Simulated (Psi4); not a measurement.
# SiO (SMILES O=[Si]) at MP3/def2-TZVPPD

What is the vertical singlet–triplet gap of SiO at MP3/def2-TZVPPD? 

The calculation is run with Psi4 1.11.

5 further runs of the same task are left out: 3 that didn't finish, 2 set aside as unsound or not needed.

**Experimental background.**

The adiabatic ionisation energy of gaseous SiO is estimated as $11.59 \pm 0.01$ eV from 1+1 REMPI of a laser-ablated plume in a Paul trap, allowing for a lowering of the threshold by the trap field of at most about 17 meV [1]. An earlier photoelectron value, quoted in the same work, is $11.61 \pm 0.01$ eV [1]. The two agree within their uncertainties, though the photoelectron value is reported to disagree with an earlier fit to a Rydberg series [1].

The $A\,^1\Pi \leftarrow X\,^1\Sigma^+$ absorption of SiO in solid neon is a vibrational progression that starts at about 235 nm at 6 K [2] and extends to shorter wavelengths. A very weak progression from laser-vaporised $\mathrm{Mg_2SiO_4}$, also in neon, originates at 234 nm at 6.3 K [3]. In the gas, REMPI places the (5,0) band at 213.977 nm and the (6,0) band at 210.47 nm [1]. These are origins and single vibronic bands, not vertical excitation energies.

The Si–O stretching fundamental in solid neon lies at 1228 $\mathrm{cm^{-1}}$ at 6.3 K [3]; a second study, at 6.5 K, finds 1228.5 $\mathrm{cm^{-1}}$ in one experiment and 1228.0 $\mathrm{cm^{-1}}$ in the others [4]. Anharmonicity puts the harmonic wavenumber of the free molecule roughly 12 $\mathrm{cm^{-1}}$ above its fundamental.

Sources

[1] "IP determination and 1+1 REMPI spectrum of SiO at 210-220 nm with implications for SiO$^{+}$ ion trap loading" (2017, arXiv:1710.08905)
[2] "Formation of silicon oxide grains at low temperature" (2013, arXiv:1312.5517)
[3] "Cold condensation of dust in the ISM" (2015, arXiv:1502.00388)
[4] "Separate silicate and carbonaceous solids formed from mixed atomic and molecular species diffusing in neon ice" (2020, arXiv:2002.10728)

The runs below aren't set against these values.

## (1) The structure to begin with

SiO has 2 atoms, charge 0, and is taken as a singlet. SMILES: `O=[Si]`. The shape is that of a PBE0-D4/def2-TZVP optimisation.

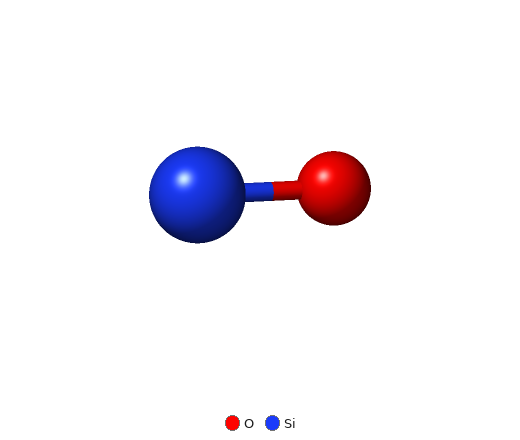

The structure, seen from a chosen angle (oxygen red, silicon blue).

## (2) The energy at MP3/def2-TZVPPD

Input file osi.xyz:

```xyz
2
OSi
O     -0.640700     0.231500    -0.324000
Si     0.640700    -0.231500     0.324000
```

Input file osi_ase.py:

```python
import numpy as np
from ase.calculators.psi4 import Psi4
from ase.io import read

a = read('osi.xyz')
calc = Psi4(atoms=a, method='mp3', basis='def2-TZVPPD', memory='1600MB', num_threads=1, charge=0, multiplicity=1, label='calc')
calc.psi4.set_options({'puream': True, 'e_convergence': 1e-09, 'd_convergence': 1e-08, 'scf_type': 'pk', 'num_frozen_docc': 6, 'mp_type': 'conv'})
a.calc = calc

print(f'energy: {a.get_potential_energy():.6f} eV')
```

Command:

```bash
$ python osi_ase.py
```

calc.dat:

```text
[...]
  Running in c1 symmetry.
[...]
  Nuclear repulsion =   39.283332351226669
[...]
  Multiplicity = 1
[...]
  Nalpha       = 11
  Nbeta        = 11
[...]
    Number of basis functions: 88
[...]
   @RHF iter   1:  -363.68855553228252   -8.20065e-01   6.99704e-03 DIIS/ADIIS
[...]
   @RHF iter  11:  -363.84246550571299   -1.87583e-12   2.78093e-09 DIIS
[...]
    Orbital Energies [Eh]
    ---------------------
    Doubly Occupied:
       1A    -68.818277     2A    -20.532156     3A     -6.167720
       4A     -4.269130     5A     -4.269130     6A     -4.268931
       7A     -1.263281     8A     -0.609502     9A     -0.474910
      10A     -0.474910    11A     -0.437590
[...]
  @RHF Final Energy:  -363.84246550571299
   => Energetics <=
    Nuclear Repulsion Energy =             39.2833323512266688
    One-Electron Energy =                -583.0805231500053196
    Two-Electron Energy =                 179.9547252930656214
    Total Energy =                       -363.8424655057129939
[...]
 Multipole Moments:
 ------------------------------------------------------------------------------------
     Multipole            Electronic (a.u.)      Nuclear  (a.u.)        Total (a.u.)
 ------------------------------------------------------------------------------------
 L = 1.  Multiply by 2.5417464519 to convert [e a0] to [Debye]
 Dipole X            :          1.2356428            0.0062444            1.2418872
 Dipole Y            :         -0.4464668           -0.0022563           -0.4487231
 Dipole Z            :          0.6248607            0.0031578            0.6280185
 Magnitude           :                                                    1.4622050
[...]
	SCS-MP2 Total Energy (a.u.)        :  -364.17331288641896
	SOS-MP2 Total Energy (a.u.)        :  -364.17018255045519
[...]
	SOS-PI-MP2 Total Energy (a.u.)     :  -364.19539155389691
[...]
	MP2 Total Energy (a.u.)            :  -364.17957355834631
[...]
	SCS-MP3 Total Energy (a.u.)        :  -364.17140684534979
[...]
	MP3 Total Energy (a.u.)            :  -364.17194939406977
[...]
```

The script printed:

```text
energy: -9909.623494 eV
```

Run time: 8.4 s. Hardware: 1 thread of Intel Xeon Platinum 8223CL at 3.00GHz (Skylake/Cascade Lake), shared host; peak memory 0.77 GiB.

## (3) The triplet at the same level

Input file input.dat:

```
memory 1600 mb

molecule {
  0 3
  O     -0.640700     0.231500    -0.324000
  Si     0.640700    -0.231500     0.324000
  symmetry c1
  no_reorient
  no_com
}

set {
  basis def2-TZVPPD
  reference uhf
  puream true
  e_convergence 1e-09
  d_convergence 1e-08
  scf_type pk
  num_frozen_docc 6
  maxiter 100
  mp_type conv
}

energy("mp3")
```

Command:

```bash
$ psi4 -i input.dat -o output.dat -n 1
```

output.dat:

```text
[...]
  Running in c1 symmetry.
[...]
  Nuclear repulsion =   39.283332351226669
[...]
  Multiplicity = 3
[...]
  Nalpha       = 12
  Nbeta        = 10
[...]
    Number of basis functions: 88
[...]
   @UHF iter   1:  -363.52508116916420   -6.56592e-01   7.27309e-03 DIIS/ADIIS
[...]
   @UHF iter  18:  -363.71411979494093   -5.51381e-12   5.81112e-09 DIIS
[...]
   @S^2 Observed:                2.027526937E+00
[...]
    Orbital Energies [Eh]
    ---------------------
    Alpha Occupied:
       1A    -68.854601     2A    -20.562830     3A     -6.203083
       4A     -4.311423     5A     -4.309245     6A     -4.303367
       7A     -1.317337     8A     -0.681664     9A     -0.550331
      10A     -0.538908    11A     -0.505291    12A     -0.295159
    Alpha Virtual:
      13A      0.002027    14A      0.058964    15A      0.080904
      16A      0.132627    17A      0.139449    18A      0.142071
      19A      0.142505    20A      0.144524    21A      0.181041
      22A      0.186011    23A      0.236980    24A      0.311216
      25A      0.342322    26A      0.354629    27A      0.363445
[...]
  @UHF Final Energy:  -363.71411979494093
   => Energetics <=
    Nuclear Repulsion Energy =             39.2833323512266688
    One-Electron Energy =                -582.3964764182973113
    Two-Electron Energy =                 179.3990242721296795
    Total Energy =                       -363.7141197949409275
  UHF NO Occupations:
  HONO-2 :   10  A 1.9897000
  HONO-1 :   11  A 1.0000000
[...]
 Multipole Moments:
 ------------------------------------------------------------------------------------
     Multipole            Electronic (a.u.)      Nuclear  (a.u.)        Total (a.u.)
 ------------------------------------------------------------------------------------
 L = 1.  Multiply by 2.5417464519 to convert [e a0] to [Debye]
 Dipole X            :         -6.0877442            7.2644852            1.1767409
 Dipole Y            :          2.1996454           -2.6248296           -0.4251842
 Dipole Z            :         -3.0785533            3.6736276            0.5950742
 Magnitude           :                                                    1.3855014
[...]
	SCS-MP2 Total Energy (a.u.)        :  -364.01229335175077
	SOS-MP2 Total Energy (a.u.)        :  -364.00676863065962
[...]
	SOS-PI-MP2 Total Energy (a.u.)     :  -364.02928007956109
[...]
	MP2 Total Energy (a.u.)            :  -364.02334279393295
[...]
	SCS-MP3 Total Energy (a.u.)        :  -364.01048501125911
[...]
	MP3 Total Energy (a.u.)            :  -364.01610943196624
[...]
```

It took 16 s on 1 thread of Intel Xeon Platinum 8223CL at 3.00GHz (Skylake/Cascade Lake), shared host; peak memory 0.79 GiB.

## (4) Outcome

Level: MP3/def2-TZVPPD, 6 core orbitals frozen.

| quantity | value |
| --- | --- |
| singlet: total energy | -364.17195 Eh |
| singlet: HOMO energy (Hartree–Fock orbitals) | -11.91 eV |
| singlet: LUMO energy (Hartree–Fock orbitals) | 0.87 eV |
| singlet: HOMO–LUMO gap (Hartree–Fock orbitals) | 12.77 eV |
| singlet: correlation energy (6 core orbitals frozen) | -329.5 mEh |
| triplet: total energy | -364.01611 Eh |
| triplet: HOMO energy (Hartree–Fock orbitals) (highest over α and β) | -8.03 eV |
| triplet: LUMO energy (Hartree–Fock orbitals) (lowest over α and β) | -1.99 eV |
| triplet: correlation energy (6 core orbitals frozen) | -302.0 mEh |
| triplet: ⟨S²⟩ of the reference determinant | 2.028 |
| vertical energy of the triplet above the singlet | 4.241 eV |

At this shape the triplet lies 4.24 eV (98 kcal/mol) above the singlet.
